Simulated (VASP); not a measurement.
## MgRe2: convergence with the speed settings and SCF threshold

A convergence test on MgRe2: the speed settings and SCF threshold. The atoms are off their equilibrium sites, so that forces can be compared too. The series runs use PBE, on a cell relaxed with PBE. The speed settings tried: KPAR = 1, NCORE = 1; KPAR = 1, NCORE = 2; KPAR = 1, NCORE = 8; KPAR = 2, NCORE = 1; KPAR = 2, NCORE = 4; KPAR = 8, NCORE = 1; LREAL = Auto; NSIM = 1; NSIM = 8; ALGO = Fast; ISYM = 0; PREC = Normal; LPLANE = .FALSE.. The SCF threshold tried: EDIFF = 0.01; EDIFF = 0.001; EDIFF = 1E-04; EDIFF = 1E-05; EDIFF = 1E-06; EDIFF = 1E-08. The cell is invented: it takes the structure of a Materials Project entry for MgPt2 (space group 189 there), with some of its atoms replaced by other elements, volume scaled by an estimate. It may not be a known or stable phase.

Calculated with VASP 6.6.1; PBE; plane waves and PAW (Re, Mg); invented cell.

### 1. The starting structure

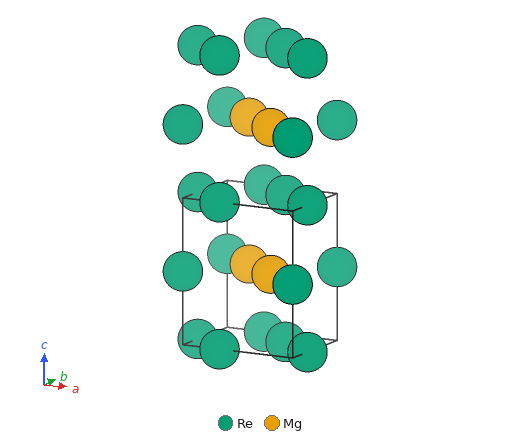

Start, viewed slightly off an axis; rhenium teal, magnesium orange. 1×1×2 cells are drawn. Some periodic images of atoms are drawn too.

Coordinates:

```xyz
6
Lattice="4.9083 0.0000 0.0000 -2.4541 4.2507 0.0000 0.0000 0.0000 4.5748" Properties=species:S:1:pos:R:3 pbc="T T T"
Re    0.0000    0.0000    2.2874
Re   -0.8192    1.4190    0.0000
Re    1.6385    0.0000    0.0000
Re    1.6349    2.8318    0.0000
Mg    0.0000    2.8338    2.2874
Mg    2.4542    1.4169    2.2874
```

### 2. Rough relaxation of the start cell

The start is only an estimate, so a cheap relaxation brings it near a minimum before any careful run. PBE, the usual starting point, adds the gradient of the density.

INCAR

```
SYSTEM = MgRe2
PREC = Normal
ENCUT = 400
EDIFF = 1E-05
NELM = 60
ISMEAR = -1
SIGMA = 0.05
LREAL = .FALSE.
ALGO = Fast
GGA = PE
NBANDS = 22
LORBIT = 11
LWAVE = .FALSE.
LCHARG = .FALSE.
KPAR = 8
IBRION = 2
NSW = 40
ISIF = 3
EDIFFG = -0.04
```

POSCAR

```
MgRe2
1.0
    4.9083000000      0.0000000000      0.0000000000
   -2.4541500000      4.2507120000      0.0000000000
    0.0000000000      0.0000000000      4.5747870000
Re Mg
4 2
Direct
    0.0000000000      0.0000000000      0.5000000000
    0.0000000000      0.3338172000      0.0000000000
    0.3338172000      0.0000000000      0.0000000000
    0.6661828000      0.6661828000      0.0000000000
    0.3333333300      0.6666666700      0.5000000000
    0.6666666700      0.3333333300      0.5000000000
```

KPOINTS

```
Automatic mesh
0
Gamma
4 4 4
0 0 0
```

The projector-augmented-wave data sets are Re and Mg (PBE family, release 64).

On the command line:

```console
> mpirun -np 8 vasp_std
```

The log of the run:

```text
[banner, memory and clock lines left out]
running    8 mpi-ranks, on    1 nodes
 distrk:  each k-point on    1 cores,    8 groups
 distr:  one band on    1 cores,    1 groups

 POSCAR found type information on POSCAR ReMg
 POSCAR found :  2 types and       6 ions
|                                                                             |
|           W    W    AA    RRRRR   N    N  II  N    N   GGGG   !!!           |
|           W    W   A  A   R    R  NN   N  II  NN   N  G    G  !!!           |
|           W    W  A    A  R    R  N N  N  II  N N  N  G       !!!           |
|           W WW W  AAAAAA  RRRRR   N  N N  II  N  N N  G  GGG   !            |
|           WW  WW  A    A  R   R   N   NN  II  N   NN  G    G                |
|           W    W  A    A  R    R  N    N  II  N    N   GGGG   !!!           |
|                                                                             |
|     For optimal performance we recommend to set                             |
|       NCORE = 2 up to number-of-cores-per-socket                            |
|     NCORE specifies how many cores store one orbital (NPAR=cpu/NCORE).      |
|     This setting can greatly improve the performance of VASP for DFT.       |
|     The default, NCORE=1 might be grossly inefficient on modern             |
|     multi-core architectures or massively parallel machines. Do your        |
|     Unfortunately you need to use the default for GW and RPA                |
|     calculations (for HF NCORE is supported but not extensively tested      |
|     yet).                                                                   |
|                                                                             |

 LDA part: xc-table for (Slater+PW92), standard interpolation
 POSCAR, INCAR and KPOINTS ok, starting setup
 FFT: planning ... GRIDC
 FFT: planning ... GRID_SOFT
 FFT: planning ... GRID
 WAVECAR not read
 entering main loop
       N       E                     dE             d eps       ncg     rms          rms(c)
DAV:   1     0.116229993733E+03    0.11623E+03   -0.11427E+04  1056   0.147E+03
DAV:   2    -0.315570841733E+02   -0.14779E+03   -0.13755E+03  1018   0.711E+02
DAV:   3    -0.502296379590E+02   -0.18673E+02   -0.15180E+02   920   0.242E+02
DAV:   4    -0.535509902466E+02   -0.33214E+01   -0.30123E+01  1016   0.672E+01
DAV:   5    -0.538713941754E+02   -0.32040E+00   -0.30050E+00   968   0.151E+01    0.466E+01
RMM:   6    -0.506000704506E+02    0.32713E+01   -0.12579E+00   549   0.468E+01    0.119E+01
RMM:   7    -0.507059683997E+02   -0.10590E+00   -0.13672E+01   725   0.372E+01    0.413E+00
RMM:   8    -0.506341210934E+02    0.71847E-01   -0.13191E+00   686   0.147E+01    0.180E+00
RMM:   9    -0.506174029928E+02    0.16718E-01   -0.56909E-01   726   0.568E+00    0.178E+00
RMM:  10    -0.505849650302E+02    0.32438E-01   -0.20020E-01   728   0.382E+00    0.453E-01
RMM:  11    -0.505891930417E+02   -0.42280E-02   -0.89325E-02   752   0.179E+00    0.215E-01
RMM:  12    -0.505919442374E+02   -0.27512E-02   -0.29796E-02   802   0.748E-01    0.843E-02
RMM:  13    -0.505930584902E+02   -0.11143E-02   -0.12136E-02   768   0.549E-01    0.541E-02
RMM:  14    -0.505937686027E+02   -0.71011E-03   -0.70562E-03   795   0.216E-01    0.115E-02
RMM:  15    -0.505940843067E+02   -0.31570E-03   -0.31094E-03   504   0.188E-01    0.245E-02
RMM:  16    -0.505942765971E+02   -0.19229E-03   -0.18841E-03   489   0.183E-01    0.318E-02
RMM:  17    -0.505943999314E+02   -0.12333E-03   -0.12137E-03   440   0.216E-01    0.419E-02
RMM:  18    -0.505944710737E+02   -0.71142E-04   -0.69589E-04   452   0.255E-01    0.275E-02
RMM:  19    -0.505945275941E+02   -0.56520E-04   -0.55846E-04   472   0.270E-01    0.330E-02
RMM:  20    -0.505945611270E+02   -0.33533E-04   -0.32644E-04   474   0.240E-01    0.884E-03
RMM:  21    -0.505945884769E+02   -0.27350E-04   -0.27005E-04   437   0.227E-01    0.188E-02
RMM:  22    -0.505946030722E+02   -0.14595E-04   -0.14101E-04   411   0.226E-01    0.626E-03
RMM:  23    -0.505946172489E+02   -0.14177E-04   -0.13939E-04   404   0.229E-01    0.119E-02
RMM:  24    -0.505946257625E+02   -0.85136E-05   -0.82041E-05   393   0.204E-01
   1 F= -.50594626E+02 E0= -.50574573E+02  d E =-.505946E+02
 curvature:   0.00 expect dE= 0.000E+00 dE for cont linesearch  0.000E+00
 trial: gam= 0.00000 g(F)=  0.351E-01 g(S)=  0.477E+00 ort = 0.000E+00 (trialstep = 0.100E+01)
 search vector abs. value=  0.512E+00
 bond charge predicted
       N       E                     dE             d eps       ncg     rms          rms(c)
DAV:   1    -0.511222787940E+02   -0.52766E+00   -0.11791E+02   624   0.519E+02    0.293E+01
RMM:   2    -0.503178731844E+02    0.80441E+00   -0.90282E-01   548   0.424E+01    0.551E+00
RMM:   3    -0.502805914678E+02    0.37282E-01   -0.23244E+00   718   0.195E+01    0.327E+00
RMM:   4    -0.502885908747E+02   -0.79994E-02   -0.19094E-01   703   0.435E+00    0.121E+00
RMM:   5    -0.502835795628E+02    0.50113E-02   -0.42283E-02   710   0.219E+00    0.464E-01
RMM:   6    -0.502838101211E+02   -0.23056E-03   -0.18165E-02   754   0.878E-01    0.192E-01
RMM:   7    -0.502845485531E+02   -0.73843E-03   -0.62651E-03   757   0.435E-01    0.102E-01
RMM:   8    -0.502848138044E+02   -0.26525E-03   -0.17789E-03   767   0.193E-01    0.421E-02
RMM:   9    -0.502849019690E+02   -0.88165E-04   -0.76233E-04   603   0.125E-01    0.281E-02
RMM:  10    -0.502849192482E+02   -0.17279E-04   -0.15553E-04   437   0.121E-01    0.209E-02
RMM:  11    -0.502849282007E+02   -0.89525E-05   -0.89281E-05   400   0.189E-01
   2 F= -.50284928E+02 E0= -.50267119E+02  d E =0.309698E+00
[...]
3 F= -.50682183E+02 E0= -.50662707E+02  d E =-.875569E-01
[...]
4 F= -.50682271E+02 E0= -.50662784E+02  d E =-.876448E-01
[...]
5 F= -.50682220E+02 E0= -.50662752E+02  d E =-.875943E-01
[...]
6 F= -.50688683E+02 E0= -.50669110E+02  d E =-.646282E-02
[...]
7 F= -.50688966E+02 E0= -.50669367E+02  d E =-.674579E-02
[...]
8 F= -.50688989E+02 E0= -.50669389E+02  d E =-.676925E-02
 curvature:  -0.50 expect dE=-0.596E-03 dE for cont linesearch -0.236E-04
 ZBRENT: increasing intervall
 opt :   1.0963  next Energy=   -50.689045 (dE=-0.683E-02)
 bond charge predicted
       N       E                     dE             d eps       ncg     rms          rms(c)
DAV:   1    -0.506890097797E+02   -0.17149E-04   -0.37643E-03   876   0.802E-01    0.289E-02
RMM:   2    -0.506889990561E+02    0.10724E-04   -0.86543E-06   323   0.255E-01    0.271E-02
RMM:   3    -0.506889995109E+02   -0.45479E-06   -0.25854E-05   359   0.308E-01
   9 F= -.50689000E+02 E0= -.50669390E+02  d E =-.677949E-02
 curvature:  -1.18 expect dE=-0.102E-02 dE for cont linesearch -0.519E-06
 trial: gam= 0.03779 g(F)=  0.101E-04 g(S)=  0.855E-03 ort =-0.733E-04 (trialstep = 0.914E+00)
 search vector abs. value=  0.877E-03
 reached required accuracy - stopping structural energy minimisation
```

Elapsed: 15 s, on 8 MPI ranks of AMD EPYC 7R43, shared host; peak memory 1.1 GiB; 1.9 min of CPU time.

The logs omit lines about the potential files and the build; timing stands in the text.

From OUTCAR (step 2):

```text
ion  position               nearest neighbor table
   1  0.000  0.000  0.500-   2 2.81   4 2.81   2 2.81   4 2.81   3 2.81   3 2.81   5 2.83   6 2.83
                             5 2.83   6 2.83   6 2.83   5 2.83
   2  0.000  0.334  0.000-   5 2.81   5 2.81   6 2.81   6 2.81   1 2.81   1 2.81   3 2.83   3 2.83
                             4 2.83   4 2.83   4 2.84   3 2.84
   3  0.334  0.000  0.000-   5 2.81   5 2.81   6 2.81   6 2.81   1 2.81   1 2.81   4 2.83   2 2.83
                             2 2.83   4 2.83   2 2.84   4 2.84
   4  0.666  0.666  0.000-   6 2.81   6 2.81   5 2.81   5 2.81   1 2.81   1 2.81   3 2.83   3 2.83
                             2 2.83   2 2.83   2 2.84   3 2.84
   5  0.333  0.667  0.500-   3 2.81   3 2.81   2 2.81   2 2.81   4 2.81   4 2.81   6 2.83   1 2.83
                             6 2.83   1 2.83   1 2.83   6 2.83
   6  0.667  0.333  0.500-   3 2.81   3 2.81   4 2.81   4 2.81   2 2.81   2 2.81   5 2.83   1 2.83
                             5 2.83   1 2.83   1 2.83   5 2.83

  LATTYP: Found a hexagonal cell.
 ALAT       =     4.9083000000
 C/A-ratio  =     0.9320512194

 Subroutine GETGRP returns: Found 12 space group operations
 (whereof 12 operations were pure point group operations)

The static configuration has the point symmetry D_3h.

 Found     12 irreducible k-points:

   k-points           NKPTS =     12   k-points in BZ     NKDIM =     12   number of bands    NBANDS=     22

   dimension x,y,z NGX =    24 NGY =   24 NGZ =   24
   dimension x,y,z NGXF=    48 NGYF=   48 NGZF=   48

   ENCUT  =  400.0 eV  29.40 Ry    5.42 a.u.   8.00  8.00  7.46*2*pi/ulx,y,z

   NELECT =      32.0000    total number of electrons

 k-points in reciprocal lattice and weights: Automatic mesh
   0.00000000  0.00000000  0.00000000       0.016
   0.25000000  0.00000000  0.00000000       0.094
   0.50000000  0.00000000  0.00000000       0.047
   0.25000000  0.25000000  0.00000000       0.094
   0.00000000  0.00000000  0.25000000       0.031
   0.25000000  0.00000000  0.25000000       0.188
   0.50000000  0.00000000  0.25000000       0.094
   0.25000000  0.25000000  0.25000000       0.188
   0.00000000  0.00000000  0.50000000       0.016
   0.25000000  0.00000000  0.50000000       0.094
   0.50000000  0.00000000  0.50000000       0.047
   0.25000000  0.25000000  0.50000000       0.094

 average (electrostatic) potential at core
       1 -40.6469       2 -40.8642       3 -40.8642       4 -40.8642       5 -34.0087
       6 -34.0087

 E-fermi :   6.4209

 k-point     1 :       0.0000    0.0000    0.0000
  band No.  band energies     occupation
    ...
     11       4.1605      2.00000
     12       4.1605      2.00000
     13       5.2511      2.00000
     14       5.2511      2.00000
     15       6.0145      1.99941
     16       6.9437      0.00006
     17       6.9437      0.00006
     18       7.0985      0.00000
     19       7.0985      0.00000
     20       7.1006      0.00000
    ...

 k-point     2 :       0.2500    0.0000    0.0000
  band No.  band energies     occupation
    ...
     12       4.6714      2.00000
     13       4.7214      2.00000
     14       4.9666      2.00000
     15       5.9640      1.99978
     16       6.3990      1.21570
     17       6.7298      0.00414
     18       6.8634      0.00029
     19       7.0441      0.00001
     20       7.6324      0.00000
     21       8.2089      0.00000
    ...

 k-point     3 :       0.5000    0.0000    0.0000
  band No.  band energies     occupation
    ...
     11       3.6915      2.00000
     12       4.5407      2.00000
     13       4.7045      2.00000
     14       5.4690      2.00000
     15       5.6952      2.00000
     16       6.5226      0.23115
     17       6.7889      0.00127
     18       7.3479      0.00000
     19       7.9948      0.00000
     20       8.0069      0.00000
    ...

  Total        0.2304119      0.2304119      0.0129710     -0.0000000      0.0000000      0.0000000
  in kB        4.0014948      4.0014939      0.2252631     -0.0000000      0.0000000      0.0000000
  external PRESSURE =       2.7427506 kB  Pullay stress =       0.0000000 kB

  energy-cutoff  :      400.00
  volume of cell :       92.26
      direct lattice vectors                 reciprocal lattice vectors
     4.837583572  0.000000000  0.000000000     0.206714775  0.119346844 -0.000000000
    -2.418791786  4.189469798  0.000000000    -0.000000000  0.238693689 -0.000000000
     0.000000000  0.000000000  4.552036231    -0.000000000 -0.000000000  0.219681907

 POSITION                                       TOTAL-FORCE (eV/Angst)
 -----------------------------------------------------------------------------------
      0.00000      0.00000      2.27602         0.000000      0.000000     -0.000000
      4.04065      1.38033      0.00000         0.004179     -0.007238     -0.000000
      1.59387      0.00000      0.00000        -0.008358      0.000000     -0.000000
      1.62186      2.80914      4.55204         0.004179      0.007238      0.000000
     -0.00000      2.79298      2.27602        -0.000000      0.000000     -0.000000
      2.41879      1.39649      2.27602         0.000000      0.000000     -0.000000
 -----------------------------------------------------------------------------------
    total drift:                                0.000008      0.000016      0.000001

  FREE ENERGIE OF THE ION-ELECTRON SYSTEM (eV)
  ---------------------------------------------------
  free  energy   TOTEN  =       -50.6889995109 eV

  energy  without entropy=      -50.6497799049  energy(sigma->0) =      -50.66938971

 reached required accuracy - stopping structural energy minimisation

 total charge
# of ion       s       p       d       tot
------------------------------------------
    1        0.592   0.530   4.818   5.939
    2        0.609   0.570   4.745   5.923
    3        0.609   0.570   4.745   5.923
    4        0.609   0.570   4.745   5.923
    5        0.221   0.227   0.047   0.495
    6        0.221   0.227   0.047   0.495
--------------------------------------------------
tot          2.860   2.693  19.145  24.698

[... 3 further parts left out ...]
```

The k-mesh is coarse for a metal. This relaxation is a rough one on cheap settings, only to bring the start near its minimum. The data set Re keeps the semicore shell frozen, which is cheaper and a little less accurate. The run keeps the 12 symmetry operations of its start, so it cannot find a distortion of lower symmetry.

The steps of the relaxation:

```
step  energy less that of the first step (eV)  largest force (eV/Å)  pressure (GPa)  volume (Å³)
   1                                   0.0000                0.4924           -7.40        95.45
   2                                   0.3097                0.4269           20.58        85.65
   3                                  -0.0876                0.2771            0.19        92.17
   4                                  -0.0876                0.2625            0.26        92.10
   5                                  -0.0876                0.2436            0.39        92.00
   6                                  -0.0941                0.0577            0.34        92.20
   7                                  -0.0943                0.0167            0.31        92.24
   8                                  -0.0944                0.0292            0.32        92.25
   9                                  -0.0944                0.0084            0.27        92.26
```

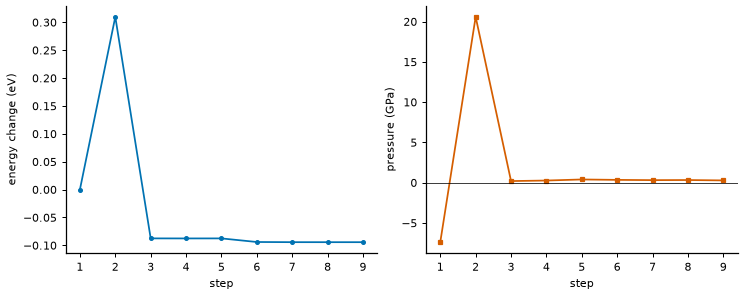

Energy and pressure along the relaxation.

```
conventional cell, symmetrised  before  after  change
                         a (Å)   4.908  4.838  -1.4 %
                         b (Å)   4.908  4.838  -1.4 %
                         c (Å)   4.575  4.552  -0.5 %
              volume (Å³/atom)   15.91  15.38  -3.3 %
```

The atoms that moved most (Å, as changes of fractional coordinates times the final cell):

```
atom      dx      dy     dz  length
 Re3  -0.021   0.000  0.000   0.021
 Re2   0.010  -0.018  0.000   0.021
 Re4   0.010   0.018  0.000   0.021
```

Final coordinates:

```xyz
6
Lattice="4.8376 0.0000 0.0000 -2.4188 4.1895 0.0000 0.0000 0.0000 4.5520" Properties=species:S:1:pos:R:3 pbc="T T T"
Re    0.0000    0.0000    2.2760
Re   -0.7969    1.3803    0.0000
Re    1.5939    0.0000    0.0000
Re    1.6219    2.8091    0.0000
Mg    0.0000    2.7930    2.2760
Mg    2.4188    1.3965    2.2760
```

This step gave:

```yaml
electrons: 32
bands: 22
irreducible_k_points: 12
symmetry_operations: 12
free_energy_toten: -50.6890 eV
energy_at_zero_smearing: -50.6694 eV
fermi_energy: 6.421 eV
pressure: 0.2743 GPa
metallic: yes
scf_cycles_over_all_ionic_steps: 70
```

It ends with a largest force of 0.008 eV/Å and a pressure of 0.27 GPa.

[end of part 1 of 5]

[Lines on the potential files, build, host, timing and source positions are cut from VASP's logs without a mark.]

[Logs are printed without paths, hosts, clocks, repeated set-up lines and the standing remarks that a program may print on its own settings, such as how far it seeks lower states.]

[Hosts, paths, dates, database ids (printed as entryN), source tags and the programs' standing remarks are cut or masked in the printed files.]

[A measured line is paired with the nearest computed mode of its activity, which favours agreement.]

[In band tables of VASP the shares of atoms and orbitals are scaled to a sum of 1 inside the atoms' spheres.]
